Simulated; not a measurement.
# SnF4 (I4/mmm): V_F (site 2), q = −1, part 2 of 3

How does the lattice of SnF4 (I4/mmm) respond to V_F (site 2) at charge −1, and which states lie at the filling edge? The model is a cell of 40 host atoms with 1 F taken out.

Plane-wave PAW DFT, LDA and PBE0 form with 0.391 exact exchange; relaxation and single points of a defect supercell at fixed charge in a uniform background.

So far: The structure; The atoms on their starting sites, LDA.

### Step 3. Relaxation

Level of this step: plane-wave PAW DFT, LDA; relaxation of all atoms of a supercell at fixed charge in a uniform background.

Random displacements of about 0.05 Å break the site symmetry at the start, so that the relaxation can reach a distorted minimum if there is one.

Contents of qm1.relax/input.yaml:

```yaml
crystal:
  lattice:
    - [-2.02066583, 2.02066583, 3.78527086]
    - [2.02066583, -2.02066583, 3.78527086]
    - [2.02066583, 2.02066583, -3.78527086]
  atoms:
    - { symbol: Sn, position: [0.0, 0.0, 0.0] }
    - { symbol: F, position: [0.75136, 0.75136, 0.0] }
    - { symbol: F, position: [0.5, 0.0, 0.5] }
    - { symbol: F, position: [0.0, 0.5, 0.5] }
    - { symbol: F, position: [0.24864, 0.24864, 0.0] }
  supercell: [2, 2, 2]
  defects: [{ vacancy: 12 }]
total_charge: -1
basis:
  ecutwfc: 420
  xc_grid: 2
hamiltonian:
  xc: lda
kpoints:
  mp_grid: { grid: [1, 1, 1] }
scf:
  occupations: { method: fixed }
  max_iter: 60
output:
  forces: true
  charged_corrections:
    epsilon: 2.56
    static_epsilon: [12.48, 12.48, 4.33]
    defect_position: [0.25, 0.5, 0.25]
relax:
  f_tol: 0.02
  max_steps: 60
  random_displacement: { amplitude: 0.05, seed: 11 }
checkpoint:
  write: "../qm1.relax.run"
  compress: false
  write_wavefunctions: true
  write_every: 100000
```

On the command line:

```
dft run input.yaml --threads 4 --pin off --max-ram 9420MiB --backend cpu --events-out ev --progress --plain --runs-dir out
```

Numbers of over 12 decimals in the logs are rounded to 6 here.

Output:

```text
[...]
Crystal: 39 atoms, lattice volume = 494.579 Å³
Basis set: ecut = 420 eV, 9669 PW (Γ), exchange–correlation on 128×128×128 points (8 copies of the dense FFT grid, shifted against one another)
Bands: 204, of which v1, the nominal top of the filled ones, is band 165 counted from 1 (164 counted from 0)
Symmetry: 1 space group operations
k-points: 1
[...]
SCF iter   1: F=—  HF=-71641.029135 eV  |F-HF|=—  |Δ(HF+E_count)|=         —  Δρ=3.28e-2  dr2=4.52e0  ethr=1.77e-3  ⟨swp⟩=4.0  Hψ=734  notcnv=0  defer=37
[...]
SCF iter   8: F=-71639.640268 eV  HF=-71639.640269 eV  |F-HF|=1.04e-6  |Δ(HF+E_count)|=   4.08e-6  Δρ=2.38e-5  dr2=2.35e-6  ethr=3.03e-9  ⟨swp⟩=5.0  Hψ=693  notcnv=0
SCF 1 converged in 8 iterations: F = -71639.640268 eV  dr2 = 2.35e-6
[...]
relax step   1: F+E_penalty+E_count = -71639.64026835 eV  Δ(F+E_penalty+E_count) = +0.000e0 eV  max|allowed force component| = 3.964e0 eV/Å  Δτ_max = 0.0000 Å  (8 SCF iters, dr2 threshold 1.00e-5 eV, accepted)
[...]
relax step   2: F+E_penalty+E_count = -71640.30364269 eV  Δ(F+E_penalty+E_count) = -6.634e-1 eV  max|allowed force component| = 1.190e0 eV/Å  Δτ_max = 0.1041 Å  (6 SCF iters, dr2 threshold 1.00e-4 eV, accepted)
relax step   3: F+E_penalty+E_count = -71640.45156385 eV  Δ(F+E_penalty+E_count) = -1.479e-1 eV  max|allowed force component| = 3.455e-1 eV/Å  Δτ_max = 0.2000 Å  (7 SCF iters, dr2 threshold 8.86e-5 eV, accepted)
relax step   4: F+E_penalty+E_count = -71640.53315923 eV  Δ(F+E_penalty+E_count) = -8.160e-2 eV  max|allowed force component| = 2.951e-1 eV/Å  Δτ_max = 0.2000 Å  (7 SCF iters, dr2 threshold 1.01e-5 eV, accepted)
relax step   5: F+E_penalty+E_count = -71640.54637624 eV  Δ(F+E_penalty+E_count) = -1.322e-2 eV  max|allowed force component| = 4.763e-1 eV/Å  Δτ_max = 0.1954 Å  (7 SCF iters, dr2 threshold 7.34e-6 eV, accepted)
relax step   6: F+E_penalty+E_count = -71640.43001425 eV  Δ(F+E_penalty+E_count) = +1.164e-1 eV  max|allowed force component| = 4.163e-1 eV/Å  Δτ_max = 0.2000 Å  (7 SCF iters, dr2 threshold 1.00e-4 eV, rejected (line search))
relax step   7: F+E_penalty+E_count = -71640.57878056 eV  Δ(F+E_penalty+E_count) = -3.240e-2 eV  max|allowed force component| = 1.101e-1 eV/Å  Δτ_max = 0.0542 Å  (10 SCF iters, accepted)
relax step   8: F+E_penalty+E_count = -71640.58228179 eV  Δ(F+E_penalty+E_count) = -3.501e-3 eV  max|allowed force component| = 7.132e-2 eV/Å  Δτ_max = 0.0299 Å  (7 SCF iters, dr2 threshold 7.58e-7 eV, accepted)
relax step   9: F+E_penalty+E_count = -71640.58396558 eV  Δ(F+E_penalty+E_count) = -1.684e-3 eV  max|allowed force component| = 7.874e-2 eV/Å  Δτ_max = 0.0221 Å  (7 SCF iters, accepted)
relax step  10: F+E_penalty+E_count = -71640.58493815 eV  Δ(F+E_penalty+E_count) = -9.726e-4 eV  max|allowed force component| = 2.410e-2 eV/Å  Δτ_max = 0.0068 Å  (5 SCF iters, dr2 threshold 2.60e-6 eV, accepted)
[...]
relax step  11: F+E_penalty+E_count = -71640.58511647 eV  Δ(F+E_penalty+E_count) = -1.783e-4 eV  max|allowed force component| = 5.587e-3 eV/Å  Δτ_max = 0.0040 Å  (6 SCF iters, accepted)
NSCF: frozen V_eff on 1 k-points
the band table was solved once a step of the walk had ended and its energy, with any forces and stress, was formed, with the checks that follow a solve (907 applications of the Hamiltonian). They found nothing against the state; [...]
SCF converged after 6 iterations
Free energy (F): -71640.585116 eV
[...]
Internal energy: -71640.585116 eV  (E = F + TS)
E sigma→0 (E₀):  -71640.585116 eV
Fermi energy:    5.099450 eV
[...]
--- Forces (eV/Å), atoms counted from 1 ---
  atom   1  Sn    -0.00291201     0.00036221    -0.00334617
  atom   2  F      0.00245164    -0.00053554     0.00332940
  atom   3  F      0.00276491     0.00290436    -0.00038841
  atom   4  F      0.00030762    -0.00121394     0.00212644
  atom   5  F      0.00286401    -0.00153246    -0.00265697
  atom   6  Sn     0.00139505    -0.00536266     0.00156220
  atom   7  F     -0.00011674    -0.00054959     0.00332152
  atom   8  F     -0.00162303     0.00000065     0.00051531
  atom   9  F     -0.00073439     0.00346656    -0.00014648
  atom  10  F      0.00063613     0.00148630    -0.00011951
  atom  11  Sn    -0.00124156     0.00558816     0.00107415
  atom  12  F      0.00129606     0.00183376    -0.00044663
  atom  13  F      0.00256805     0.00328661    -0.00011510
  atom  14  F     -0.00095124    -0.00308380     0.00106557
  atom  15  Sn     0.00094445     0.00013095    -0.00301674
  atom  16  F     -0.00224928    -0.00198812     0.00239646
  atom  17  F     -0.00115206     0.00230492    -0.00070548
  atom  18  F      0.00007182    -0.00125371     0.00005478
  atom  19  F     -0.00337259    -0.00178616    -0.00174074
  atom  20  Sn     0.00269460    -0.00349752     0.00199774
  atom  21  F     -0.00085702    -0.00152038    -0.00211611
  atom  22  F     -0.00071652     0.00055547    -0.00064301
  atom  23  F      0.00037004    -0.00136774     0.00024412
  atom  24  F      0.00112139     0.00052679    -0.00081300
[...]
atom  32  F      0.00242772     0.00266806    -0.00012127
  atom  33  F     -0.00005415    -0.00181671    -0.00074475
  atom  34  F      0.00149802    -0.00152170     0.00070316
  atom  35  Sn    -0.00209918    -0.00437649    -0.00398253
  atom  36  F      0.00081347     0.00112231    -0.00107248
  atom  37  F     -0.00068790     0.00520179     0.00161572
  atom  38  F     -0.00143857    -0.00041258    -0.00009441
  atom  39  F     -0.00086224     0.00305896    -0.00003541
  max |Σ_I F_I| component: 4.51e-5 eV/Å
--- Charged-cell corrections in eV (Makov–Payne, q = -1.000 e, ε = [12.480, 12.480, 4.330]) ---
[...]
E_corr1          = +0.270881  (monopole, q²α_M/2ε̄L, of the cell on which ε is isotropic)
  F Makov-Payne    = -71640.314236  (F + E_corr1; no measured alignment; for a localised charge, not one spread in a band: unchecked)
[...]
--- Band table (eV) ---
[...]
--- Relaxed structure (11 steps of the walk, 10 accepted, 0 SCFs on fresh bases) ---
  F+E_penalty+E_count = -71640.58511647 eV   max|allowed force component| = 5.587e-3 eV/Å
  atoms:
    - { symbol: Sn, position: [0.011872, 0.001576, 0.008739] }
    - { symbol: F, position: [0.376790, 0.385869, 0.017157] }
    - { symbol: F, position: [0.260388, -0.002150, 0.255676] }
    - { symbol: F, position: [-0.002601, 0.245203, 0.249782] }
    - { symbol: F, position: [0.132104, 0.141298, 0.017367] }
    - { symbol: Sn, position: [-0.001557, -0.001113, 0.496555] }
    - { symbol: F, position: [0.369713, 0.374322, 0.492698] }
    - { symbol: F, position: [0.247501, -0.000783, 0.746002] }
    - { symbol: F, position: [0.001040, 0.250754, 0.751037] }
    - { symbol: F, position: [0.131740, 0.124148, 0.504630] }
    - { symbol: Sn, position: [-0.051526, 0.498898, -0.053382] }
    - { symbol: F, position: [0.370478, 0.872954, -0.005431] }
    - { symbol: F, position: [0.001149, 0.747058, 0.247453] }
    - { symbol: F, position: [0.128912, 0.620485, 0.005767] }
    - { symbol: Sn, position: [0.011920, 0.500762, 0.507980] }
    - { symbol: F, position: [0.376831, 0.857182, 0.488475] }
    - { symbol: F, position: [0.260401, 0.501903, 0.759817] }
    - { symbol: F, position: [0.008834, 0.753693, 0.752727] }
    - { symbol: F, position: [0.132120, 0.612257, 0.488368] }
    - { symbol: Sn, position: [0.498763, -0.001028, -0.003010] }
    - { symbol: F, position: [0.885877, 0.377584, 0.005618] }
    - { symbol: F, position: [0.750928, -0.000895, 0.249228] }
    - { symbol: F, position: [0.501363, 0.244451, 0.245098] }
    - { symbol: F, position: [0.622426, 0.124873, -0.005336] }
    - { symbol: Sn, position: [0.507932, -0.003149, 0.507936] }
    - { symbol: F, position: [0.891432, 0.379781, 0.517187] }
    - { symbol: F, position: [0.758631, 9.22426209417721e-5, 0.759689] }
    - { symbol: F, position: [0.499923, 0.244745, 0.752799] }
    - { symbol: F, position: [0.638131, 0.126445, 0.517067] }
    - { symbol: Sn, position: [0.507985, 0.497657, 0.008814] }
    - { symbol: F, position: [0.891422, 0.871762, 0.009144] }
    - { symbol: F, position: [0.758652, 0.496157, 0.255824] }
    - { symbol: F, position: [0.505337, 0.753096, 0.249859] }
    - { symbol: F, position: [0.638138, 0.618577, 0.009235] }
    - { symbol: Sn, position: [0.423684, 0.498932, 0.421978] }
    - { symbol: F, position: [0.881272, 0.873670, 0.504644] }
    - { symbol: F, position: [0.712174, 0.499120, 0.710600] }
    - { symbol: F, position: [0.501233, 0.753510, 0.754000] }
    - { symbol: F, position: [0.618780, 0.623661, 0.492467] }
```

Wall time 26 s (4 threads of Arm Neoverse V1, shared host); peak memory 0.65 GiB.

Step by step:

```csv
step,energy less that of the first step (eV),largest force component (eV/Å)
1,0.0000,3.9638
2,-0.6634,1.1903
3,-0.8113,0.3455
4,-0.8929,0.2951
5,-0.9061,0.4763
6,-0.7897,0.4163
7,-0.9385,0.1101
8,-0.9420,0.0713
9,-0.9437,0.0787
10,-0.9447,0.0241
11,-0.9448,0.0056
```

Relaxation step 6 was tried and not accepted.

The atoms that moved most (Å, from the sites as typed, ahead of the random displacement, the mean shift of all atoms taken out):

| atom | dx | dy | dz | length |
| --- | --- | --- | --- | --- |
| Sn35 | -0.001 | -0.618 | -0.001 | 0.618 |
| Sn11 | -0.001 | -0.419 | 0.000 | 0.419 |
| F37 | 0.001 | -0.308 | 0.000 | 0.308 |
| F5 | 0.118 | 0.034 | 0.050 | 0.133 |
| F19 | -0.117 | 0.034 | 0.050 | 0.131 |
| F2 | 0.117 | 0.034 | -0.050 | 0.131 |
| F16 | -0.115 | 0.034 | -0.050 | 0.130 |
| F26 | 0.033 | 0.117 | 0.014 | 0.123 |

The relaxed structure:

```xyz
39
Lattice="-4.0413 4.0413 7.5705 4.0413 -4.0413 7.5705 4.0413 4.0413 -7.5705" Properties=species:S:1:pos:R:3 pbc="T T T"
Sn   -0.0063    0.0769    0.0356
F     0.1060    0.0326    5.6439
F    -0.0277    2.0943    0.0194
F     2.0109    0.0080   -0.0544
F     0.1073    0.0330    1.9383
Sn    2.0085    2.0050   -3.7794
F     2.0098    1.9725    1.9028
F     2.0114    4.0182   -3.7798
F     4.0444    2.0260   -3.7795
F     2.0087    2.0701   -1.8831
Sn    2.0087   -2.4402    3.7910
F     2.0087   -2.0526    9.4546
F     4.0145   -2.0144    3.7910
F     2.0099   -1.9633    5.6297
Sn    4.0285    0.0773    0.0356
F     3.9153    0.0328    5.6441
F     4.0467    2.0947    0.0188
F     6.0522    0.0318    0.0742
F     3.9141    0.0333    1.9381
Sn   -2.0320    2.0077    3.7909
F    -2.0315    2.0769    9.5226
F    -2.0311    4.0456    3.7914
F    -0.0477    2.0288    3.7907
F    -2.0323    1.9892    5.6979
Sn   -0.0127    4.1182   -0.0239
F     0.0224    4.1579    5.7084
F     0.0046    6.1357   -0.0073
F     2.0111    4.0736   -0.0616
F     0.0217    4.1575    1.8738
Sn   -0.0061    0.0774    7.5465
F    -0.0425    0.1164   13.2790
F    -0.0270    2.0947    7.5629
F     2.0110    0.0085    7.6355
F    -0.0417    0.1164    9.4441
Sn    2.0095    1.4013    3.7901
F     2.0087    2.0702    9.4654
F     2.0107    3.7328    3.7905
F     4.0667    2.0276    3.7909
F     2.0099    1.9705    5.6777
```

The largest force component ends at 0.0056 eV/Å, within the tolerance of 0.02 eV/Å. The energy fell by 0.94 eV, counted from the randomly displaced start.

The atoms nearest to the centre after the run:

```
atom  distance (Å)
Sn35         1.401
Sn11         2.440
 F19         2.645
 F16         2.654
  F5         2.660
  F2         2.669
 F21         2.687
 F14         2.694
  F7         2.727
 F39         2.732
```

### Step 4. Levels and charges at this geometry

The energy is taken again at one point at (¼, ¼, ¼), on the same structure. This run also reports how far each state near the gap is spread.

The sampling is now one point at (¼, ¼, ¼).

Contents of qm1.quarter/input.yaml:

```yaml
crystal:
  checkpoint: "../qm1.relax.run"
  host: checkpoint
total_charge: -1
basis:
  ecutwfc: 420
  xc_grid: 2
hamiltonian:
  xc: lda
kpoints:
  mp_grid: { grid: [1, 1, 1], shift: [0.25, 0.25, 0.25] }
scf:
  occupations: { method: fixed }
  max_iter: 60
output:
  forces: true
  charged_corrections:
    epsilon: 2.56
    static_epsilon: [12.48, 12.48, 4.33]
    defect_position: [0.25, 0.5, 0.25]
  eigenvalues: true
  eigenstates: { localisation: true }
  populations: true
checkpoint:
  write: "../qm1.quarter.run"
  compress: false
  write_wavefunctions: false
  write_every: 100000
```

Output:

```text
[...]
crystal.checkpoint: the structure is that of <dir>, a `relax` run, at its step 11: its result, under lda at a charge of -1 e; 39 atoms read, 0 with a starting moment; no density is read with it (checkpoint.read); crystal.structure_sha256 for this input is
[...]
Crystal: 39 atoms, lattice volume = 494.579 Å³
Basis set: ecut = 420 eV, 9669 PW (Γ), exchange–correlation on 128×128×128 points (8 copies of the dense FFT grid, shifted against one another)
Bands: 204, of which v1, the nominal top of the filled ones, is band 165 counted from 1 (164 counted from 0)
Symmetry: 1 space group operations
[...]
k-points: 1
[...]
SCF iter   1: F=—  HF=-71641.445071 eV  |F-HF|=—  |Δ(HF+E_count)|=         —  Δρ=3.47e-2  dr2=6.14e0  ethr=1.77e-3  ⟨swp⟩=4.0  Hψ=741  notcnv=0  defer=34
[...]
[... 2 atoms left out ...]
  atom  19  F      0.28592361    -0.06573470    -0.66773596
  [... 1 atom left out ...]
  atom  21  F     -0.00078502    -0.21179558    -0.19933717
  [... 13 atoms left out ...]
  atom  35  Sn    -0.00229000    -2.23358539    -0.00349551
  [... 3 atoms left out ...]
  atom  39  F     -0.00067403     0.52744346     0.75173136
  max |Σ_I F_I| component: 1.81e-5 eV/Å
[...]
E_corr1          = +1.023071  (monopole, q²α_M/2εL)
[...]
--- Band table (eV) ---
[...]
--- Löwdin populations: 39 sites ---
  site symbol       q [e]
     0     Sn     12.0217
     1      F      7.4582
  [... 2 atoms left out ...]
     4      F      7.4581
  [... 1 atom left out ...]
     6      F      7.5392
  [... 3 atoms left out ...]
    10     Sn     12.1587
  [... 2 atoms left out ...]
    13      F      7.4763
  [... 1 atom left out ...]
    15      F      7.4582
  [... 2 atoms left out ...]
    18      F      7.4582
  [... 1 atom left out ...]
    20      F      7.4763
  [... 13 atoms left out ...]
    34     Sn     12.7967
  [... 3 atoms left out ...]
    38      F      7.5392
  spilling = 0.004432 (of n_electrons = 330.000000)
[key lines of the parts left out:]
SCF converged after 11 iterations
Free energy (F): -71639.292446 eV
Fermi energy:    6.408505 eV
```

Wall time 8.8 s (4 threads); peak memory 0.83 GiB.

Under LDA at one point at (¼, ¼, ¼) the largest force component on this structure is 2.23 eV/Å, so it isn't at rest in these settings.

States next to the filling edge at the first k-point, on the run's own zero (eigenstates.tsv). The participation number counts the atoms that a state is spread over, of 39; bands count from 0.

| spin | band | energy (eV) | occupation | participation | largest share on | share |
| --- | --- | --- | --- | --- | --- | --- |
| both | 159 | 2.561 | 2.00 | 9.0 | F24 | 0.21 |
| both | 160 | 3.515 | 2.00 | 3.1 | F39 | 0.40 |
| both | 161 | 3.516 | 2.00 | 2.9 | F7 | 0.41 |
| both | 162 | 3.648 | 2.00 | 2.7 | F39 | 0.43 |
| both | 163 | 3.695 | 2.00 | 2.8 | F7 | 0.42 |
| both | 164 | 6.409 | 2.00 | 5.6 | Sn35 | 0.37 |
| both | 165 | 7.312 | 0.00 | 12.3 | Sn11 | 0.22 |
| both | 166 | 7.515 | 0.00 | 24.0 | Sn6 | 0.10 |
| both | 167 | 7.631 | 0.00 | 25.0 | Sn1 | 0.07 |
| both | 168 | 7.825 | 0.00 | 21.9 | Sn11 | 0.10 |
| both | 169 | 7.870 | 0.00 | 18.5 | Sn30 | 0.09 |

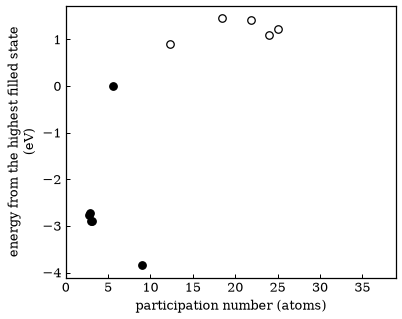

States next to the filling edge at the first k-point: energy against spread. Filled marks are occupied, open marks empty.

Under LDA at one point at (¼, ¼, ¼), the highest filled state is spread over 6 of 39 atoms, and the lowest empty one, 0.90 eV above it, is spread over 12 of 39 atoms.

Valence electrons by atom (Löwdin), nearest atoms first, with the excess over far atoms of the same element, which can also hold differences between inequivalent host sites (the log counts sites from 0):

```
atom  distance from the centre (Å)  electrons  excess
Sn35                          1.40     12.797   0.773
Sn11                          2.44     12.159   0.135
 F19                          2.65      7.458  -0.005
 F16                          2.65      7.458  -0.005
  F5                          2.66      7.458  -0.005
  F2                          2.67      7.458  -0.005
 F21                          2.69      7.476   0.013
 F14                          2.69      7.476   0.013
```

### Step 5. Single point

The relaxed structure is kept and the sampling changed to a 2×2×2 shifted mesh.

The sampling is now a 2×2×2 shifted mesh.

Contents of qm1.mesh/input.yaml:

```yaml
crystal:
  checkpoint: "../qm1.relax.run"
  host: checkpoint
total_charge: -1
basis:
  ecutwfc: 420
  xc_grid: 2
hamiltonian:
  xc: lda
kpoints:
  mp_grid: { grid: [2, 2, 2], shift: [0.5, 0.5, 0.5] }
scf:
  occupations: { method: fixed }
  max_iter: 60
output:
  forces: true
  charged_corrections:
    epsilon: 2.56
    static_epsilon: [12.48, 12.48, 4.33]
    defect_position: [0.25, 0.5, 0.25]
  eigenvalues: true
checkpoint:
  write: "../qm1.mesh.run"
  compress: false
  write_wavefunctions: false
  write_every: 100000
```

Output:

```text
[...]
Crystal: 39 atoms, lattice volume = 494.579 Å³
Basis set: ecut = 420 eV, 9669 PW (Γ), exchange–correlation on 128×128×128 points (8 copies of the dense FFT grid, shifted against one another)
Bands: 204, of which v1, the nominal top of the filled ones, is band 165 counted from 1 (164 counted from 0)
Symmetry: 1 space group operations
[...]
k-points: 4 of 8 (time reversal used)
[...]
SCF iter   1: F=—  HF=-71641.669230 eV  |F-HF|=—  |Δ(HF+E_count)|=         —  Δρ=3.44e-2  dr2=5.72e0  ethr=1.77e-3  ⟨swp⟩=4.0  Hψ=3110  notcnv=0  defer=143
[...]
SCF iter  11: F=-71639.841795 eV  HF=-71639.841795 eV  |F-HF|=8.44e-9  |Δ(HF+E_count)|=   1.04e-8  Δρ=2.07e-6  dr2=1.52e-8  ethr=3.03e-11  ⟨swp⟩=5.0  Hψ=2655  notcnv=0
SCF 1 converged in 11 iterations: F = -71639.841795 eV  dr2 = 1.52e-8
[...]
SCF converged after 11 iterations
Free energy (F): -71639.841795 eV
[...]
Internal energy: -71639.841795 eV  (E = F + TS)
E sigma→0 (E₀):  -71639.841795 eV
Fermi energy:    6.039267 eV
[...]
--- Forces (eV/Å), atoms counted from 1 ---
  atom   1  Sn     0.05986835    -0.00237343     0.13565915
  atom   2  F     -0.17448519    -0.04390287     0.36155175
  [... 2 atoms left out ...]
  atom   5  F     -0.17481667    -0.04525044    -0.36145792
  [... 1 atom left out ...]
  atom   7  F     -0.00005137     0.28885416    -0.42303710
  [... 3 atoms left out ...]
  atom  11  Sn    -0.00077627     0.46889656     0.00080670
  [... 2 atoms left out ...]
  atom  14  F     -0.00091684    -0.09735060     0.08719665
  [... 1 atom left out ...]
  atom  16  F      0.17442154    -0.04523541     0.35999257
  [... 2 atoms left out ...]
  atom  19  F      0.17404385    -0.04529129    -0.35996889
  [... 1 atom left out ...]
  atom  21  F     -0.00082786    -0.09579157    -0.08815446
  [... 13 atoms left out ...]
  atom  35  Sn    -0.00212689    -1.14216464    -0.00374129
  [... 3 atoms left out ...]
  atom  39  F     -0.00076037     0.29232359     0.42673711
  max |Σ_I F_I| component: 1.99e-5 eV/Å
[...]
E_corr1          = +1.023071  (monopole, q²α_M/2εL)
[...]
--- Band table (eV) ---
[...]
[... further k-points left out ...]
```

Run time: 29 s. Hardware: 4 threads; peak memory 2 GiB.

Under LDA at a 2×2×2 shifted mesh the largest force component on this structure is 1.14 eV/Å, so it isn't at rest in these settings. Filled and empty levels lie 0.64 eV apart.

(Continued in part 3 of 3.)

[Logs are printed without paths, hosts, clocks, repeated set-up lines and the standing remarks that a program may print on its own settings, such as how far it seeks lower states.]

[Hosts, paths, dates, database ids (printed as entryN), source tags and the programs' standing remarks are cut or masked in the printed files.]

[A defect's name tells the site on which it was built; relaxed atoms can leave that site.]

[For some hosts the program warned that the k-mesh of the response run may be too coarse for force constants and the static dielectric constant; such warnings are not shown here.]
